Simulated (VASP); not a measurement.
# VO2 with LDA + U: from relaxation to properties, part 2 of 8

What structure and properties does LDA + U give VO2, and how near are they to the measured ones? The start is a cell from a database of measured crystal structures.

VASP 6.6.1; LDA, DFT+U (V d 4 eV), spin-polarised from a ferromagnetic start; plane waves and PAW (V_sv, O).

So far: The structure; Relaxing cell and atoms (LDA + U).

## 2. Relaxing cell and atoms (LDA + U) (continued)

From OUTCAR (step 2):

```text
ion  position               nearest neighbor table
   1  0.239  0.020  0.212-   9 1.76   5 1.85   7 1.89  10 2.01   8 2.02  12 2.09   3 2.61
   2  0.761  0.520  0.288-  10 1.76   6 1.85   8 1.89   9 2.01   7 2.02  11 2.09   4 2.61
   3  0.761  0.980  0.788-  11 1.76   7 1.85   5 1.89  12 2.01   6 2.02  10 2.09   1 2.61
   4  0.239  0.480  0.712-  12 1.76   8 1.85   6 1.89  11 2.01   5 2.02   9 2.09   2 2.61
   5  0.104  0.788  0.899-   1 1.85   3 1.89   4 2.02
   6  0.896  0.288  0.601-   2 1.85   4 1.89   3 2.02
   7  0.896  0.212  0.101-   3 1.85   1 1.89   2 2.02
   8  0.104  0.712  0.399-   4 1.85   2 1.89   1 2.02
   9  0.406  0.293  0.104-   1 1.76   2 2.01   4 2.09
  10  0.594  0.793  0.396-   2 1.76   1 2.01   3 2.09
  11  0.594  0.707  0.896-   3 1.76   4 2.01   2 2.09
  12  0.406  0.207  0.604-   4 1.76   3 2.01   1 2.09

  LATTYP: Found a simple monoclinic cell.
 ALAT       =     5.3560223591
 B/A-ratio  =     0.8449165624
 C/A-ratio  =     1.0049188818
 COS(beta)  =    -0.4261074372

 Subroutine GETGRP returns: Found  4 space group operations
 (whereof  2 operations were pure point group operations)

The static configuration has the point symmetry S_2 .
 The point group associated with its full space group is C_2h.

 Found     30 irreducible k-points:

   k-points           NKPTS =     30   k-points in BZ     NKDIM =     30   number of bands    NBANDS=     68

   dimension x,y,z NGX =    40 NGY =   36 NGZ =   40
   dimension x,y,z NGXF=    80 NGYF=   72 NGZF=   80

   ENCUT  =  520.0 eV  38.22 Ry    6.18 a.u.   9.96  8.41 10.01*2*pi/ulx,y,z

   NELECT =     100.0000    total number of electrons

 k-points in reciprocal lattice and weights: Automatic mesh
   0.00000000  0.00000000  0.00000000       0.016
   0.25000000  0.00000000 -0.00000000       0.031
   0.50000000  0.00000000 -0.00000000       0.016
   0.00000000  0.25000000  0.00000000       0.031
   0.25000000  0.25000000 -0.00000000       0.062
   0.50000000  0.25000000 -0.00000000       0.031
   0.00000000  0.50000000  0.00000000       0.016
   0.25000000  0.50000000 -0.00000000       0.031
   0.50000000  0.50000000 -0.00000000       0.016
[...]
0.25000000  0.50000000  0.50000000       0.031
   0.50000000  0.50000000  0.50000000       0.016

atom =   1  type =  1  l = 2

 onsite density matrix

spin component  1

  0.4526 -0.1437  0.1530  0.1446  0.0328
 -0.1437  0.3161 -0.0226 -0.1323 -0.0636
  0.1530 -0.0226  0.3994  0.2500  0.0647
  0.1446 -0.1323  0.2500  0.5458  0.1282
  0.0328 -0.0636  0.0647  0.1282  0.2153

spin component  2

  0.2274 -0.0201 -0.0230 -0.0959 -0.0436
 -0.0201  0.2081  0.0888  0.0199 -0.0153
 -0.0230  0.0888  0.1731 -0.0169 -0.0219
 -0.0959  0.0199 -0.0169  0.1483  0.0150
 -0.0436 -0.0153 -0.0219  0.0150  0.1429

 occupancies and eigenvectors

  o =  0.0632  v =  0.0000  0.0000  0.0000  0.0000  0.0000 -0.4662  0.2950 -0.4772 -0.6520 -0.2070      0.0000  0.0000  0.0000  0.0000  0.0000  0.0000  0.0000  0.0000  0.0000  0.0000
  o =  0.1150  v =  0.0000  0.0000  0.0000  0.0000  0.0000 -0.3773 -0.5971  0.5542 -0.3052 -0.3177      0.0000  0.0000  0.0000  0.0000  0.0000  0.0000  0.0000  0.0000  0.0000  0.0000
  o =  0.1287  v =  0.0000  0.0000  0.0000  0.0000  0.0000 -0.0008  0.0026  0.2460 -0.4508  0.8581      0.0000  0.0000  0.0000  0.0000  0.0000  0.0000  0.0000  0.0000  0.0000  0.0000
  o =  0.1450  v =  0.3774  0.5975 -0.5536  0.3045  0.3183  0.0000  0.0000  0.0000  0.0000  0.0000      0.0000  0.0000  0.0000  0.0000  0.0000  0.0000  0.0000  0.0000  0.0000  0.0000
  o =  0.1662  v = -0.0012  0.0021  0.2465 -0.4510  0.8578  0.0000  0.0000  0.0000  0.0000  0.0000      0.0000  0.0000  0.0000  0.0000  0.0000  0.0000  0.0000  0.0000  0.0000  0.0000
  o =  0.2755  v =  0.0000  0.0000  0.0000  0.0000  0.0000  0.3770  0.5992  0.5532 -0.3020 -0.3187      0.0000  0.0000  0.0000  0.0000  0.0000  0.0000  0.0000  0.0000  0.0000  0.0000
  o =  0.3053  v =  0.3776  0.5983  0.5532 -0.3027 -0.3191  0.0000  0.0000  0.0000  0.0000  0.0000      0.0000  0.0000  0.0000  0.0000  0.0000  0.0000  0.0000  0.0000  0.0000  0.0000
  o =  0.3175  v =  0.0000  0.0000  0.0000  0.0000  0.0000 -0.7059  0.4443  0.3141  0.4329  0.1354      0.0000  0.0000  0.0000  0.0000  0.0000  0.0000  0.0000  0.0000  0.0000  0.0000
  o =  0.3848  v =  0.7116 -0.4488 -0.3084 -0.4238 -0.1321  0.0000  0.0000  0.0000  0.0000  0.0000      0.0000  0.0000  0.0000  0.0000  0.0000  0.0000  0.0000  0.0000  0.0000  0.0000
  o =  0.9279  v = -0.4568  0.2890 -0.4812 -0.6577 -0.2088  0.0000  0.0000  0.0000  0.0000  0.0000      0.0000  0.0000  0.0000  0.0000  0.0000  0.0000  0.0000  0.0000  0.0000  0.0000

atom =   2  type =  1  l = 2

 onsite density matrix

spin component  1

  0.4526 -0.1437 -0.1530 -0.1446 -0.0328
 -0.1437  0.3161  0.0226  0.1323  0.0636
 -0.1530  0.0226  0.3994  0.2500  0.0647
 -0.1446  0.1323  0.2500  0.5458  0.1282
 -0.0328  0.0636  0.0647  0.1282  0.2153

spin component  2

  0.2274 -0.0201  0.0230  0.0959  0.0436
 -0.0201  0.2081 -0.0888 -0.0199  0.0153
  0.0230 -0.0888  0.1731 -0.0169 -0.0219
  0.0959 -0.0199 -0.0169  0.1483  0.0150
  0.0436  0.0153 -0.0219  0.0150  0.1429

 occupancies and eigenvectors

  o =  0.0632  v =  0.0000  0.0000  0.0000  0.0000  0.0000 -0.4662  0.2950  0.4772  0.6520  0.2070      0.0000  0.0000  0.0000  0.0000  0.0000  0.0000  0.0000  0.0000  0.0000  0.0000
  o =  0.1150  v =  0.0000  0.0000  0.0000  0.0000  0.0000 -0.3773 -0.5971 -0.5542  0.3052  0.3177      0.0000  0.0000  0.0000  0.0000  0.0000  0.0000  0.0000  0.0000  0.0000  0.0000
  o =  0.1287  v =  0.0000  0.0000  0.0000  0.0000  0.0000  0.0008 -0.0026  0.2460 -0.4508  0.8581      0.0000  0.0000  0.0000  0.0000  0.0000  0.0000  0.0000  0.0000  0.0000  0.0000
  o =  0.1450  v =  0.3774  0.5975  0.5536 -0.3045 -0.3183  0.0000  0.0000  0.0000  0.0000  0.0000      0.0000  0.0000  0.0000  0.0000  0.0000  0.0000  0.0000  0.0000  0.0000  0.0000
  o =  0.1662  v =  0.0012 -0.0021  0.2465 -0.4510  0.8578  0.0000  0.0000  0.0000  0.0000  0.0000      0.0000  0.0000  0.0000  0.0000  0.0000  0.0000  0.0000  0.0000  0.0000  0.0000
  o =  0.2755  v =  0.0000  0.0000  0.0000  0.0000  0.0000  0.3770  0.5992 -0.5532  0.3020  0.3187      0.0000  0.0000  0.0000  0.0000  0.0000  0.0000  0.0000  0.0000  0.0000  0.0000
  o =  0.3053  v =  0.3776  0.5983 -0.5532  0.3027  0.3191  0.0000  0.0000  0.0000  0.0000  0.0000      0.0000  0.0000  0.0000  0.0000  0.0000  0.0000  0.0000  0.0000  0.0000  0.0000
  o =  0.3175  v =  0.0000  0.0000  0.0000  0.0000  0.0000 -0.7059  0.4443 -0.3141 -0.4329 -0.1354      0.0000  0.0000  0.0000  0.0000  0.0000  0.0000  0.0000  0.0000  0.0000  0.0000
  o =  0.3848  v =  0.7116 -0.4488  0.3084  0.4238  0.1321  0.0000  0.0000  0.0000  0.0000  0.0000      0.0000  0.0000  0.0000  0.0000  0.0000  0.0000  0.0000  0.0000  0.0000  0.0000
  o =  0.9279  v = -0.4568  0.2890  0.4812  0.6577  0.2088  0.0000  0.0000  0.0000  0.0000  0.0000      0.0000  0.0000  0.0000  0.0000  0.0000  0.0000  0.0000  0.0000  0.0000  0.0000

atom =   3  type =  1  l = 2

 onsite density matrix

spin component  1

spin component  2

 occupancies and eigenvectors

atom =   4  type =  1  l = 2

 onsite density matrix

spin component  1

spin component  2

 occupancies and eigenvectors

 average (electrostatic) potential at core
       1 -76.4742       2 -76.4742       3 -76.4742       4 -76.4742       5 -70.1799
       6 -70.1799       7 -70.1799       8 -70.1799       9 -70.1806      10 -70.1806
      11 -70.1806      12 -70.1806

 E-fermi :   5.5196

 spin component 1
 k-point     1 :       0.0000    0.0000    0.0000
  band No.  band energies     occupation
    ...
     48       4.4941      1.00000
     49       4.4942      1.00000
     50       4.5705      1.00000
     51       4.5712      1.00000
     52       5.1395      1.00000
     53       6.2266      0.00000
     54       6.2269      0.00000
     55       6.5329      0.00000
     56       6.6344      0.00000
     57       6.6356      0.00000
    ...

 k-point     2 :       0.2500    0.0000   -0.0000
  band No.  band energies     occupation
    ...
     48       4.6413      1.00000
     49       4.7124      1.00000
     50       4.7899      1.00000
     51       4.8491      1.00000
     52       4.9031      1.00000
     53       6.3703      0.00000
     54       6.5393      0.00000
     55       6.7811      0.00000
     56       6.9200      0.00000
     57       7.0668      0.00000
    ...

 k-point     3 :       0.5000    0.0000   -0.0000
  band No.  band energies     occupation
    ...
     48       4.4078      1.00000
     49       4.8561      1.00000
     50       4.8569      1.00000
     51       5.1027      1.00000
     52       5.1068      1.00000
     53       6.5144      0.00000
     54       6.5166      0.00000
     55       7.1713      0.00000
     56       7.1726      0.00000
     57       7.7096      0.00000
    ...

 k-point     4 :       0.0000    0.2500    0.0000
  band No.  band energies     occupation
    ...
     48       4.3590      1.00000
     49       4.5038      1.00000
     50       4.5039      1.00000
     51       4.7202      1.00000
     52       4.8622      1.00000
     53       6.5383      0.00000
     54       6.5384      0.00000
     55       6.9268      0.00000
     56       6.9949      0.00000
     57       7.0765      0.00000
    ...

 k-point     5 :       0.2500    0.2500   -0.0000
  band No.  band energies     occupation
    ...
     48       4.5678      1.00000
     49       4.5918      1.00000
     50       4.6805      1.00000
     51       4.7862      1.00000
     52       4.9899      1.00000
     53       6.4804      0.00000
     54       6.6535      0.00000
     55       7.0567      0.00000
     56       7.1885      0.00000
     57       7.3564      0.00000
    ...

 k-point     6 :       0.5000    0.2500   -0.0000
  band No.  band energies     occupation
    ...
     48       4.3496      1.00000
     49       4.5873      1.00000
     50       4.5878      1.00000
     51       5.1630      1.00000
     52       5.1636      1.00000
     53       6.5006      0.00000
     54       6.5014      0.00000
     55       7.3119      0.00000
     56       7.3121      0.00000
     57       7.7206      0.00000
    ...

  Total        0.0082237     -0.0235029      0.0148170      0.0000000      0.0000000      0.0139854
  in kB        0.1123717     -0.3211527      0.2024661      0.0000000      0.0000000      0.1911025
  external PRESSURE =      -0.0021050 kB  Pullay stress =       0.0000000 kB

  energy-cutoff  :      520.00
  volume of cell :      117.25
      direct lattice vectors                 reciprocal lattice vectors
     5.342490893  0.000000000  0.148021749     0.184916468  0.000000000  0.081646484
     0.000000000  4.435019539  0.000000000     0.000000000  0.225478150  0.000000000
    -2.158548425  0.000000000  4.888773297    -0.005598881  0.000000000  0.202078207

 POSITION                                       TOTAL-FORCE (eV/Angst)
 -----------------------------------------------------------------------------------
      0.79628      4.43449      1.25921        -0.005373      0.002182     -0.001579
      3.46694      2.21698      1.33320         0.005373      0.002182      0.001579
      2.38766      0.00053      3.77759         0.005373     -0.002182      0.001579
     -0.28299      2.21804      3.70359        -0.005373     -0.002182     -0.001579
     -1.40993      3.54723      4.41463         0.004901     -0.000551      0.004930
      3.51460      1.32972      3.06655        -0.004901     -0.000551     -0.004930
      4.59388      0.88779      0.62217        -0.004901      0.000551     -0.004930
     -0.33066      3.10530      1.97024         0.004901      0.000551      0.004930
      1.92279      1.32888      0.54686        -0.002764      0.002920     -0.000668
      2.34042      3.54639      2.04554         0.002764      0.002920      0.000668
      1.26115      3.10614      4.48993         0.002764     -0.002920      0.000668
      0.84352      0.88863      2.99125        -0.002764     -0.002920     -0.000668
 -----------------------------------------------------------------------------------
    total drift:                                0.000000      0.000000     -0.000000

  FREE ENERGIE OF THE ION-ELECTRON SYSTEM (eV)
  ---------------------------------------------------
  free  energy   TOTEN  =      -100.7751867554 eV

  energy  without entropy=     -100.7751867554  energy(sigma->0) =     -100.77518676

 reached required accuracy - stopping structural energy minimisation

 total charge
# of ion       s       p       d       tot
------------------------------------------
    1        2.303   6.361   2.795  11.459
    2        2.303   6.361   2.795  11.459
    3        2.303   6.361   2.795  11.459
    4        2.303   6.361   2.795  11.459
    5        1.559   3.494   0.000   5.053
    6        1.559   3.494   0.000   5.053
    7        1.559   3.494   0.000   5.053
    8        1.559   3.494   0.000   5.053
    9        1.559   3.494   0.000   5.053
   10        1.559   3.494   0.000   5.053
   11        1.559   3.494   0.000   5.053
   12        1.559   3.494   0.000   5.053
--------------------------------------------------
tot         21.681  53.396  11.181  86.258

 magnetization (x)
# of ion       s       p       d       tot
------------------------------------------
    1        0.013   0.011   1.027   1.051
    2        0.013   0.011   1.027   1.051
    3        0.013   0.011   1.027   1.051
    4        0.013   0.011   1.027   1.051
    5       -0.002  -0.039   0.000  -0.041
    6       -0.002  -0.039   0.000  -0.041
    7       -0.002  -0.039   0.000  -0.041
    8       -0.002  -0.039   0.000  -0.041
    9       -0.002  -0.038   0.000  -0.041
   10       -0.002  -0.038   0.000  -0.041
   11       -0.002  -0.038   0.000  -0.041
   12       -0.002  -0.038   0.000  -0.041
--------------------------------------------------
tot          0.035  -0.262   4.107   3.880

[... 6 further parts left out ...]
```

CONTCAR:

```
VO2
   1.00000000000000
     5.3424908930761905    0.0000000000000000    0.1480217489680128
     0.0000000000000000    4.4350195388278237    0.0000000000000000
    -2.1585484251104723    0.0000000000000000    4.8887732969726452
  V               O
     4     8
Direct
     0.2500551738370069    0.9998796098699756    0.2499998730010516
     0.7499448261629932    0.4998796098699760    0.2500001269989485
     0.7499448261629932    0.0001203901300240    0.7500001269989481
     0.2500551738370069    0.5001203901300244    0.7499998730010519
     0.0997190748974691    0.7998236278584834    0.8999944216542497
     0.9002809251025309    0.2998236278584835    0.6000055783457503
     0.9002809251025309    0.2001763721415165    0.1000055783457502
     0.0997190748974691    0.7001763721415166    0.3999944216542496
     0.4002057608535547    0.2996336516583606    0.0997437882787692
     0.5997942391464451    0.7996336516583605    0.4002562117212308
     0.5997942391464451    0.7003663483416395    0.9002562117212306
     0.4002057608535547    0.2003663483416394    0.5997437882787694
```

The magnetic state follows from one typed start and may not be the lowest. The gap is read on the k-mesh alone, so it is an upper bound where the band edges lie off the mesh. The run keeps the 4 symmetry operations of its start, so it cannot find a distortion of lower symmetry.

The steps of the relaxation (22 of 28):

```tsv
step	energy less that of the first step (eV)	largest force (eV/Å)	pressure (GPa)	volume (Å³)
1	0.0000	2.3732	1.48	118.02
2	-1.0674	0.9539	-3.69	119.56
4	-1.0846	0.8215	-3.27	119.34
5	-1.3742	1.2285	2.79	116.45
6	-1.3800	1.3651	3.96	115.94
7	-1.5335	0.4699	0.07	117.17
9	-1.5591	0.1053	-0.61	117.48
10	-1.5607	0.1339	-1.12	117.70
11	-1.5672	0.0599	0.33	117.08
13	-1.5688	0.0415	0.04	117.23
14	-1.5690	0.0392	-0.16	117.32
15	-1.5693	0.0280	0.05	117.24
16	-1.5693	0.0280	0.04	117.24
18	-1.5697	0.0161	0.05	117.23
19	-1.5698	0.0128	-0.08	117.28
20	-1.5698	0.0149	-0.14	117.30
22	-1.5700	0.0119	0.15	117.18
23	-1.5701	0.0104	0.10	117.20
24	-1.5703	0.0184	0.00	117.24
25	-1.5703	0.0229	-0.03	117.26
27	-1.5704	0.0147	0.00	117.25
28	-1.5704	0.0070	0.00	117.25
```

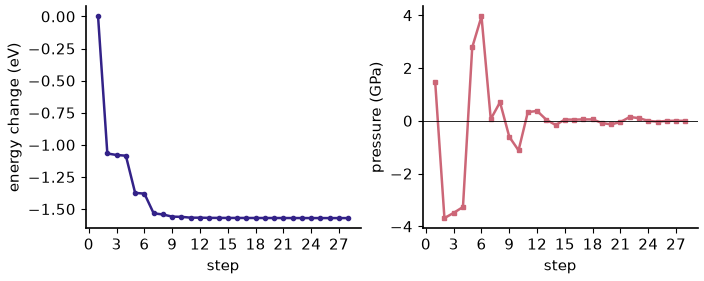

Energy and pressure along the relaxation.

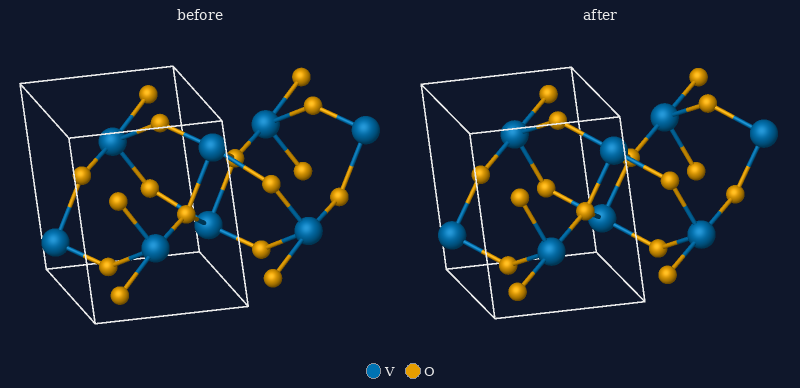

Before and after, at one scale.

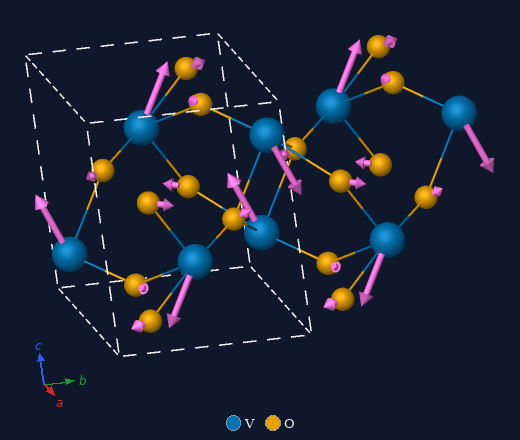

Displacements in the relaxation, exaggerated, measured against the changing cell; the longest in the cell stands for 0.21 Å. 1×2×1 cells are drawn.

```tsv
cell as run	before	after	change
a (Å)	5.356	5.345	-0.2 %
b (Å)	4.525	4.435	-2.0 %
c (Å)	5.382	5.344	-0.7 %
β (°)	115.22	112.24	-2.6 %
volume (Å³/atom)	9.84	9.77	-0.7 %
```

The atoms that moved most (Å, as changes of fractional coordinates times the final cell):

```tsv
atom	dx	dy	dz	length
V3	0.021	0.090	-0.185	0.207
V4	-0.021	0.090	0.185	0.207
V2	0.021	-0.090	-0.185	0.207
V1	-0.021	-0.090	0.185	0.207
O8	-0.027	-0.053	0.005	0.060
O5	-0.027	0.053	0.005	0.060
O7	0.027	-0.053	-0.005	0.060
O6	0.027	0.053	-0.005	0.060
```

Final coordinates:

```xyz
12
Lattice="5.3425 0.0000 0.1480 0.0000 4.4350 0.0000 -2.1585 0.0000 4.8888" Properties=species:S:1:pos:R:3 pbc="T T T"
V     0.7963   -0.0005    1.2592
V     3.4669    2.2170    1.3332
V     2.3877    4.4356    3.7776
V    -0.2830    2.2180    3.7036
O    -1.4099    3.5472    4.4146
O     3.5146    1.3297    3.0666
O     4.5939    0.8878    0.6222
O    -0.3307    3.1053    1.9702
O     1.9228    1.3289    0.5469
O     2.3404    3.5464    2.0455
O     1.2611    3.1061    4.4899
O     0.8435    0.8886    2.9913
```

A gap read on the k-mesh alone can miss the band edges.

Numbers from this step:

```
electrons                                         : 100
bands                                             : 68
irreducible k-points                              : 30
symmetry operations                               : 4
free energy (TOTEN)                               : -100.7752 eV
Fermi energy                                      : 5.520 eV
pressure                                          : -2.10e-4 GPa
moment of the cell, from the last line of the log : 4 μB
metallic                                          : no
valence top at k                                  : 0.5, 0.25, 0
conduction bottom at k                            : 0, 0, 0
least direct gap at k                             : 0, 0, 0
SCF cycles over all ionic steps                   : 315
gap on the k-mesh                                 : 1.063 eV
least direct gap on the k-mesh                    : 1.087 eV
```

Spin moment in the PAW sphere by atom:

```tsv
atom	spin moment in the PAW sphere (μB)
V1	1.05
V2	1.05
V3	1.05
V4	1.05
O5	-0.04
O6	-0.04
O7	-0.04
O8	-0.04
O9	-0.04
O10	-0.04
O11	-0.04
O12	-0.04
```

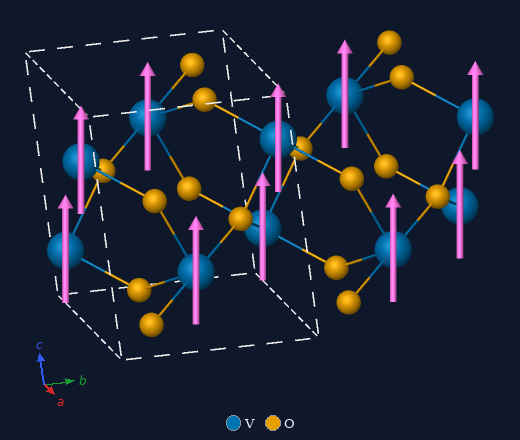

Spin moment in the PAW sphere as arrows, the longest 1.05 μB. Up and down stand for the sign. Arrows give size and sign along the axis of quantisation, drawn up and down the page. 1×2×1 cells are drawn. Some periodic images of atoms are drawn too.

It ends with a largest force of 0.007 eV/Å and a pressure of 0.00 GPa. The volume lies -0.7 % from that of the database's start, which holds the thermal and zero-point expansion of its experiment.

Wall times in the study that this comes from, which may hold more runs than are used here (VASP, LDA+U, spin-polarised, VO2, 12 atoms, cutoff 520 eV), all on 8 MPI ranks of Intel Xeon 6975P-C (Granite Rapids), shared host:

| run | k-mesh | runs | wall time |
| --- | --- | --- | --- |
| cell relaxation | 4×4×4 | 1 | 12 min |
| SCF | 4×5×4 | 2 | 43 to 47 s each |
| SCF and bands | 4×5×4 | 1 | 3.1 min |
| SCF and DOS | 6×7×6 | 1 | 2.5 min |
| finite displacements | 4×5×4 | 1 | 18 min |
| SCF and optical response | 6×6×6 | 1 | 3.3 min |

(Part 2 of 8 ends here.)

[Lines on the potential files, build, host, timing and source positions are cut from VASP's logs without a mark.]

[Logs are printed without paths, hosts, clocks, repeated set-up lines and the standing remarks that a program may print on its own settings, such as how far it seeks lower states.]

[Hosts, paths, dates, database ids (printed as entryN), source tags and the programs' standing remarks are cut or masked in the printed files.]

[A measured line is paired with the nearest computed mode of its activity, which favours agreement.]

[In band tables of VASP the shares of atoms and orbitals are scaled to a sum of 1 inside the atoms' spheres.]
